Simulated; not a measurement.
# GaNH3F3: molecular dynamics (part 1 of 3)

GaNH3F3, SMILES [NH3+][Ga-]([F])([F])[F], computed with RKS BLYP-d4/6-31G*.

The geometry comes from this level: PBE0-D4/def2-TZVP. Figures and captions count atoms from 1; the log counts them from 0 in places.

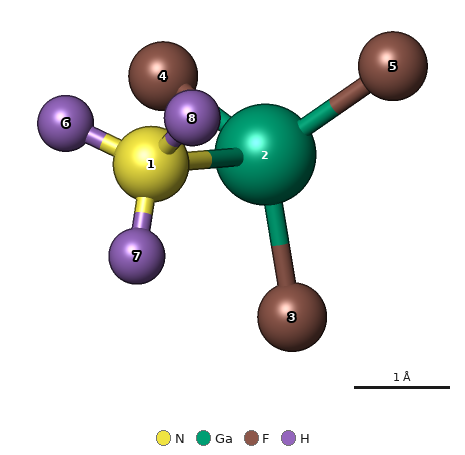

The starting structure (ball-and-stick view, seen at a tilt; atoms are numbered from 1 in the order of the input). Sticks mark near contacts. Bond lengths as drawn: F–Ga 1.76 Å, Ga–N 2.05 Å and H–N 1.02 Å.

## Results in brief

```json
{"quantity": "outcome", "value": "finished"}
{"quantity": "mean temperature over the second half", "value": "120 K"}
{"quantity": "trajectory", "value": "50 steps, 50 fs"}
{"quantity": "ensemble", "value": "nve"}
{"quantity": "temperature in the input", "value": "300 K"}
{"quantity": "time step", "value": "1 fs"}
{"quantity": "potential energy (last step)", "value": "−62064.8947 eV"}
{"quantity": "mean-field energy (last step)", "value": "−62064.6023 eV"}
{"quantity": "dispersion energy (last step)", "value": "−0.2924 eV"}
{"quantity": "SCF solution under orbital rotations (last step)", "value": "stable"}
{"quantity": "largest force (length of the vector) (last step)", "value": "1.239 eV/Å"}
{"quantity": "dipole moment (last step)", "value": "5.69 D"}
{"quantity": "hardware", "value": "4 threads of Arm Neoverse V1, 23 GiB of memory available, shared host"}
{"quantity": "wall time", "value": "50 s (CPU time 3.1 min)"}
{"quantity": "peak memory", "value": "0.41 GiB"}
```

## Notes

So short a trajectory is not equilibrated.

## Input
```yaml
crystal:
  periodic: [false, false, false]
  atoms:
    - {symbol: N, position_ang: [-0.867671, -0.104768, 0.482175]}
    - {symbol: Ga, position_ang: [0.915536, 0.093271, -0.509927]}
    - {symbol: F, position_ang: [2.016937, -0.551929, 0.696627]}
    - {symbol: F, position_ang: [0.602052, -0.909394, -1.917604]}
    - {symbol: F, position_ang: [0.941079, 1.831437, -0.761450]}
    - {symbol: H, position_ang: [-1.493897, -0.708606, -0.041206]}
    - {symbol: H, position_ang: [-0.714076, -0.510213, 1.400177]}
    - {symbol: H, position_ang: [-1.307759, 0.803102, 0.595310]}
basis:
  gaussian: {orbitals: "6-31G*"}
hamiltonian: {xc: {name: BLYP}, dispersion: d4}
md: {timestep: 1 fs, n_steps: 50, ensemble: nve, temperature: 300, initial_velocities: maxwell_boltzmann, seed: 224}
```

Launch command:
```bash
dft run in.yaml --threads 4 --pin off --events-out ev --progress --plain --max-ram 10444MiB
```

## What the program printed
```
Functional definition: BLYP
  name "BLYP"
  cite "Becke, Phys. Rev. A 38, 3098 (1988) doi:10.1103/PhysRevA.38.3098"
  cite "Lee, Yang & Parr, Phys. Rev. B 37, 785 (1988) doi:10.1103/PhysRevB.37.785"
  parameter beta = 0.0042
  parameter a = 0.04918
  parameter b = 0.132
  parameter c = 0.2533
  parameter d = 0.349
  exchange = b88_x(beta = beta)
  correlation = lyp_c(a = a, b = b, c = c, d = d)
1092 factors; their error is unknown
mean field evaluation 1: about -62053.0383 eV, gradient 8.6e1 eV
mean field evaluation 2: about -62016.4289 eV, gradient 1.7e2 eV
mean field evaluation 4: about -62064.5879 eV, gradient 8.5e0 eV
mean field evaluation 8: about -62064.6834 eV, gradient 1.3e-1 eV
mean field -62064.68341334 eV, -2280.8350464869 hartree, gradient 3.1e-5 eV, S^2 0.000000; 0 other end points of the search recorded, 0 dependent functions left out
the calculation of the forces begins
reference -62064.68378144 eV, -2280.8350600141 hartree; 34, 34 occupied and 67, 67 virtual orbitals, 1092 factors
md step     0: t =     0.00 fs  T =   300.0 K  F+E_penalty+E_count = -62064.98261646 eV  E_kin = 0.232668 eV  conserved = -62064.74994846 eV  (25 SCF iters)
these checks for a lower state are left out or cut short: starts, cluster_reference, orbital_swaps, neighbouring_geometries, increment
1092 factors; their error is unknown
mean field evaluation 16: about -62064.7166 eV, gradient 1.4e0 eV
mean field -62064.68448948 eV, -2280.8350860344 hartree, gradient 1.7e-5 eV, S^2 0.000000; 0 other end points of the search recorded, 0 dependent functions left out
the calculation of the forces begins
reference -62064.68485740 eV, -2280.8350995552 hartree; 34, 34 occupied and 67, 67 virtual orbitals, 1092 factors
md step     1: t =     1.00 fs  T =   300.9 K  F+E_penalty+E_count = -62064.98328379 eV  E_kin = 0.233372 eV  conserved = -62064.74991168 eV  (30 SCF iters, 3 dispersion substeps)
[... from here on the SCF iterations and repeated set-up lines of each step are left out, up to the last step ...]
md step     2: t =     2.00 fs  T =   279.2 K  F+E_penalty+E_count = -62064.96506213 eV  E_kin = 0.216525 eV  conserved = -62064.74853732 eV  (29 SCF iters, 3 dispersion substeps)
md step     3: t =     3.00 fs  T =   258.1 K  F+E_penalty+E_count = -62064.94776715 eV  E_kin = 0.200194 eV  conserved = -62064.74757268 eV  (30 SCF iters, 3 dispersion substeps)
md step     4: t =     4.00 fs  T =   255.8 K  F+E_penalty+E_count = -62064.94621206 eV  E_kin = 0.198366 eV  conserved = -62064.74784608 eV  (31 SCF iters, 3 dispersion substeps)
md step     5: t =     5.00 fs  T =   266.9 K  F+E_penalty+E_count = -62064.95617409 eV  E_kin = 0.206993 eV  conserved = -62064.74918100 eV  (29 SCF iters, 3 dispersion substeps)
md step     6: t =     6.00 fs  T =   268.9 K  F+E_penalty+E_count = -62064.95842339 eV  E_kin = 0.208542 eV  conserved = -62064.74988179 eV  (30 SCF iters, 3 dispersion substeps)
md step     7: t =     7.00 fs  T =   252.7 K  F+E_penalty+E_count = -62064.94445325 eV  E_kin = 0.195950 eV  conserved = -62064.74850356 eV  (31 SCF iters, 3 dispersion substeps)
md step     8: t =     8.00 fs  T =   240.5 K  F+E_penalty+E_count = -62064.93394539 eV  E_kin = 0.186517 eV  conserved = -62064.74742794 eV  (31 SCF iters, 3 dispersion substeps)
md step     9: t =     9.00 fs  T =   248.6 K  F+E_penalty+E_count = -62064.94147976 eV  E_kin = 0.192811 eV  conserved = -62064.74866912 eV  (30 SCF iters, 3 dispersion substeps)
md step    10: t =    10.00 fs  T =   259.2 K  F+E_penalty+E_count = -62064.95061779 eV  E_kin = 0.201018 eV  conserved = -62064.74960005 eV  (30 SCF iters, 3 dispersion substeps)
md step    11: t =    11.00 fs  T =   255.0 K  F+E_penalty+E_count = -62064.94693414 eV  E_kin = 0.197802 eV  conserved = -62064.74913214 eV  (31 SCF iters, 3 dispersion substeps)
md step    12: t =    12.00 fs  T =   242.0 K  F+E_penalty+E_count = -62064.93602957 eV  E_kin = 0.187702 eV  conserved = -62064.74832780 eV  (30 SCF iters, 3 dispersion substeps)
md step    13: t =    13.00 fs  T =   235.0 K  F+E_penalty+E_count = -62064.93012047 eV  E_kin = 0.182256 eV  conserved = -62064.74786455 eV  (31 SCF iters, 3 dispersion substeps)
md step    14: t =    14.00 fs  T =   241.9 K  F+E_penalty+E_count = -62064.93590234 eV  E_kin = 0.187604 eV  conserved = -62064.74829837 eV  (30 SCF iters, 3 dispersion substeps)
md step    15: t =    15.00 fs  T =   254.2 K  F+E_penalty+E_count = -62064.94653808 eV  E_kin = 0.197175 eV  conserved = -62064.74936310 eV  (30 SCF iters, 3 dispersion substeps)
md step    16: t =    16.00 fs  T =   255.1 K  F+E_penalty+E_count = -62064.94729013 eV  E_kin = 0.197842 eV  conserved = -62064.74944861 eV  (27 SCF iters, 3 dispersion substeps)
md step    17: t =    17.00 fs  T =   244.5 K  F+E_penalty+E_count = -62064.93793707 eV  E_kin = 0.189649 eV  conserved = -62064.74828840 eV  (30 SCF iters, 3 dispersion substeps)
md step    18: t =    18.00 fs  T =   240.0 K  F+E_penalty+E_count = -62064.93432768 eV  E_kin = 0.186127 eV  conserved = -62064.74820052 eV  (29 SCF iters, 3 dispersion substeps)
md step    19: t =    19.00 fs  T =   243.9 K  F+E_penalty+E_count = -62064.93821414 eV  E_kin = 0.189146 eV  conserved = -62064.74906857 eV  (29 SCF iters, 3 dispersion substeps)
md step    20: t =    20.00 fs  T =   242.8 K  F+E_penalty+E_count = -62064.93755401 eV  E_kin = 0.188314 eV  conserved = -62064.74923983 eV  (29 SCF iters, 3 dispersion substeps)
md step    21: t =    21.00 fs  T =   231.1 K  F+E_penalty+E_count = -62064.92824588 eV  E_kin = 0.179199 eV  conserved = -62064.74904709 eV  (30 SCF iters, 3 dispersion substeps)
md step    22: t =    22.00 fs  T =   211.9 K  F+E_penalty+E_count = -62064.91297830 eV  E_kin = 0.164356 eV  conserved = -62064.74862277 eV  (30 SCF iters, 3 dispersion substeps)
md step    23: t =    23.00 fs  T =   193.5 K  F+E_penalty+E_count = -62064.89823043 eV  E_kin = 0.150051 eV  conserved = -62064.74817943 eV  (30 SCF iters, 3 dispersion substeps)
md step    24: t =    24.00 fs  T =   182.5 K  F+E_penalty+E_count = -62064.88998294 eV  E_kin = 0.141540 eV  conserved = -62064.74844317 eV  (30 SCF iters, 3 dispersion substeps)
md step    25: t =    25.00 fs  T =   174.6 K  F+E_penalty+E_count = -62064.88446284 eV  E_kin = 0.135404 eV  conserved = -62064.74905879 eV  (31 SCF iters, 3 dispersion substeps)
md step    26: t =    26.00 fs  T =   160.8 K  F+E_penalty+E_count = -62064.87362502 eV  E_kin = 0.124707 eV  conserved = -62064.74891780 eV  (31 SCF iters, 3 dispersion substeps)
md step    27: t =    27.00 fs  T =   143.0 K  F+E_penalty+E_count = -62064.85942945 eV  E_kin = 0.110921 eV  conserved = -62064.74850831 eV  (31 SCF iters, 3 dispersion substeps)
md step    28: t =    28.00 fs  T =   127.6 K  F+E_penalty+E_count = -62064.84758038 eV  E_kin = 0.098934 eV  conserved = -62064.74864640 eV  (31 SCF iters, 3 dispersion substeps)
md step    29: t =    29.00 fs  T =   114.7 K  F+E_penalty+E_count = -62064.83748611 eV  E_kin = 0.088952 eV  conserved = -62064.74853433 eV  (30 SCF iters, 3 dispersion substeps)
md step    30: t =    30.00 fs  T =   105.2 K  F+E_penalty+E_count = -62064.83018013 eV  E_kin = 0.081564 eV  conserved = -62064.74861587 eV  (31 SCF iters, 3 dispersion substeps)
md step    31: t =    31.00 fs  T =    96.4 K  F+E_penalty+E_count = -62064.82378623 eV  E_kin = 0.074757 eV  conserved = -62064.74902944 eV  (31 SCF iters, 3 dispersion substeps)
md step    32: t =    32.00 fs  T =    82.8 K  F+E_penalty+E_count = -62064.81286432 eV  E_kin = 0.064178 eV  conserved = -62064.74868659 eV  (31 SCF iters, 3 dispersion substeps)
md step    33: t =    33.00 fs  T =    69.2 K  F+E_penalty+E_count = -62064.80175402 eV  E_kin = 0.053671 eV  conserved = -62064.74808345 eV  (30 SCF iters, 3 dispersion substeps)
md step    34: t =    34.00 fs  T =    65.0 K  F+E_penalty+E_count = -62064.79861028 eV  E_kin = 0.050408 eV  conserved = -62064.74820272 eV  (28 SCF iters, 3 dispersion substeps)
md step    35: t =    35.00 fs  T =    69.0 K  F+E_penalty+E_count = -62064.80219486 eV  E_kin = 0.053537 eV  conserved = -62064.74865811 eV  (31 SCF iters, 3 dispersion substeps)
md step    36: t =    36.00 fs  T =    74.2 K  F+E_penalty+E_count = -62064.80634746 eV  E_kin = 0.057540 eV  conserved = -62064.74880770 eV  (31 SCF iters, 3 dispersion substeps)
md step    37: t =    37.00 fs  T =    76.9 K  F+E_penalty+E_count = -62064.80850156 eV  E_kin = 0.059612 eV  conserved = -62064.74888997 eV  (30 SCF iters, 3 dispersion substeps)
md step    38: t =    38.00 fs  T =    77.2 K  F+E_penalty+E_count = -62064.80839267 eV  E_kin = 0.059880 eV  conserved = -62064.74851262 eV  (30 SCF iters, 3 dispersion substeps)
md step    39: t =    39.00 fs  T =    82.8 K  F+E_penalty+E_count = -62064.81220827 eV  E_kin = 0.064230 eV  conserved = -62064.74797830 eV  (30 SCF iters, 3 dispersion substeps)
md step    40: t =    40.00 fs  T =    99.9 K  F+E_penalty+E_count = -62064.82621953 eV  E_kin = 0.077471 eV  conserved = -62064.74874847 eV  (31 SCF iters, 3 dispersion substeps)
md step    41: t =    41.00 fs  T =   116.1 K  F+E_penalty+E_count = -62064.83956176 eV  E_kin = 0.090079 eV  conserved = -62064.74948270 eV  (30 SCF iters, 3 dispersion substeps)
md step    42: t =    42.00 fs  T =   119.7 K  F+E_penalty+E_count = -62064.84165106 eV  E_kin = 0.092814 eV  conserved = -62064.74883726 eV  (30 SCF iters, 3 dispersion substeps)
md step    43: t =    43.00 fs  T =   119.5 K  F+E_penalty+E_count = -62064.84070318 eV  E_kin = 0.092678 eV  conserved = -62064.74802505 eV  (30 SCF iters, 3 dispersion substeps)
md step    44: t =    44.00 fs  T =   129.5 K  F+E_penalty+E_count = -62064.84852712 eV  E_kin = 0.100454 eV  conserved = -62064.74807293 eV  (30 SCF iters, 3 dispersion substeps)
md step    45: t =    45.00 fs  T =   149.9 K  F+E_penalty+E_count = -62064.86500751 eV  E_kin = 0.116283 eV  conserved = -62064.74872424 eV  (30 SCF iters, 3 dispersion substeps)
md step    46: t =    46.00 fs  T =   168.7 K  F+E_penalty+E_count = -62064.88035083 eV  E_kin = 0.130854 eV  conserved = -62064.74949639 eV  (30 SCF iters, 3 dispersion substeps)
md step    47: t =    47.00 fs  T =   172.9 K  F+E_penalty+E_count = -62064.88355853 eV  E_kin = 0.134087 eV  conserved = -62064.74947108 eV  (29 SCF iters, 3 dispersion substeps)
md step    48: t =    48.00 fs  T =   165.9 K  F+E_penalty+E_count = -62064.87677880 eV  E_kin = 0.128692 eV  conserved = -62064.74808697 eV  (29 SCF iters, 3 dispersion substeps)
md step    49: t =    49.00 fs  T =   169.7 K  F+E_penalty+E_count = -62064.87940608 eV  E_kin = 0.131575 eV  conserved = -62064.74783152 eV  (31 SCF iters, 3 dispersion substeps)
these checks for a lower state are left out or cut short: starts, cluster_reference, orbital_swaps, neighbouring_geometries, increment
1092 factors; their error is unknown
mean field -62064.60191897 eV, -2280.8320516242 hartree, gradient 2.3e-5 eV, S^2 0.000000; 0 other end points of the search recorded, 0 dependent functions left out
the calculation of the forces begins
reference -62064.60228640 eV, -2280.8320651270 hartree; 34, 34 occupied and 67, 67 virtual orbitals, 1092 factors
1092 factors; their error is unknown
mean field evaluation 416: about -62064.6019 eV, gradient 1.5e-1 eV
mean field -62064.60191897 eV, -2280.8320516242 hartree, gradient 2.3e-5 eV, S^2 0.000000; 1 other end points of the search recorded, 0 dependent functions left out
the calculation of the forces begins
reference -62064.60228640 eV, -2280.8320651270 hartree; 34, 34 occupied and 67, 67 virtual orbitals, 1092 factors
md step    50: t =    50.00 fs  T =   186.7 K  F+E_penalty+E_count = -62064.89429141 eV  E_kin = 0.144791 eV  conserved = -62064.74950057 eV  (28 SCF iters, 3 dispersion substeps)
```

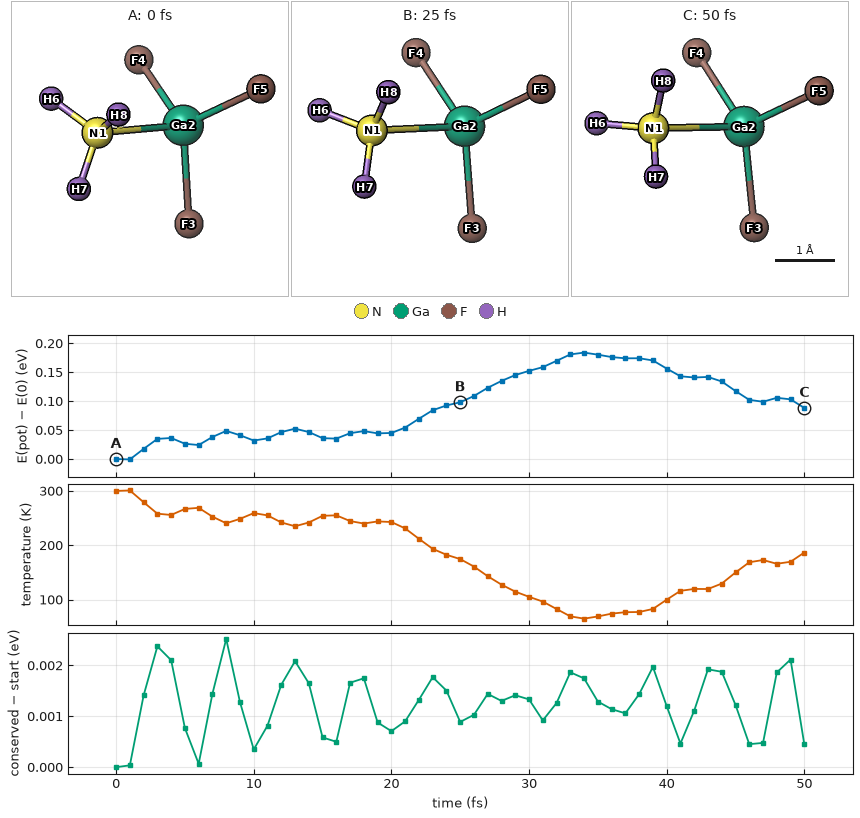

Frames of the molecular dynamics (ball-and-stick, seen at a tilt) above the curves, on which the letters mark them. The trajectory kept here has 51 frames over 50 fs. The temperature starts at 300 K, ranges from 65 to 301 K and averages 120 K over the second half. The potential energy ends 0.088 eV above its first value. The conserved quantity stays within 0.0025 eV. After an unweighted best fit of the last frame on the first, the root-mean-square displacement is 0.34 Å.

```
Total energy: -62064.89465884 eV, -2280.8428096158 hartree
Atom 0 at    -0.979806    -0.113899     0.454445 Å, force     0.001981    -0.869196    -0.882557 eV/Å
Atom 1 at     0.975133     0.053972    -0.523102 Å, force    -0.661362     0.165651     0.501412 eV/Å
Atom 2 at     2.070361    -0.461958     0.772011 Å, force     0.038097    -0.233242    -0.166128 eV/Å
Atom 3 at     0.452928    -0.826901    -1.961646 Å, force     0.219378    -0.328917    -0.179331 eV/Å
Atom 4 at     0.923606     1.808122    -0.714919 Å, force     0.078290     0.377256    -0.108920 eV/Å
Atom 5 at    -1.424791    -1.050625     0.322815 Å, force     0.340494     0.611320     0.055787 eV/Å
Atom 6 at    -0.934083     0.083875     1.441446 Å, force     0.056682     0.140604     0.871658 eV/Å
Atom 7 at    -1.587902     0.585117     0.018932 Å, force    -0.073560     0.136524    -0.091922 eV/Å
Dipole moment:    -1.035271    -0.220613     0.532277 e Å
```

## Trajectory as extended XYZ (Å, eV, eV/Å), 51 frames, from step=0 to step=50
```
8
Properties=species:S:1:pos:R:3:forces:R:3 step=0 time_fs=0.0 energy=-62064.98262 temperature=300.0
N    -0.8677   -0.1048    0.4822   -0.0513  -0.0057   0.0286
Ga    0.9155    0.0933   -0.5099    0.1767   0.0196  -0.0985
F     2.0169   -0.5519    0.6966    0.3957  -0.2227   0.4120
F     0.6021   -0.9094   -1.9176   -0.0957  -0.3469  -0.4963
F     0.9411    1.8314   -0.7614    0.0220   0.6054  -0.0947
H    -1.4939   -0.7086   -0.0412   -0.3315  -0.3393  -0.3092
H    -0.7141   -0.5102    1.4002    0.1101  -0.2270   0.5069
H    -1.3078    0.8031    0.5953   -0.2260   0.5166   0.0513
8
Properties=species:S:1:pos:R:3:forces:R:3 step=1 time_fs=1.0 energy=-62064.98328 temperature=300.9
N    -0.8710   -0.1059    0.4846   -0.7822  -0.1274  -0.6073
Ga    0.9182    0.0927   -0.5119    0.1315  -0.0712   0.0682
F     2.0174   -0.5487    0.6997    0.3895  -0.2214   0.3911
F     0.5976   -0.9049   -1.9165   -0.1056  -0.4124  -0.5838
F     0.9400    1.8263   -0.7593    0.0261   0.7469  -0.1189
H    -1.5103   -0.7271   -0.0506    0.2979   0.2158   0.2536
H    -0.7246   -0.4921    1.4097    0.0879  -0.2891   0.5760
H    -1.3208    0.8103    0.5773   -0.0450   0.1589   0.0211
```
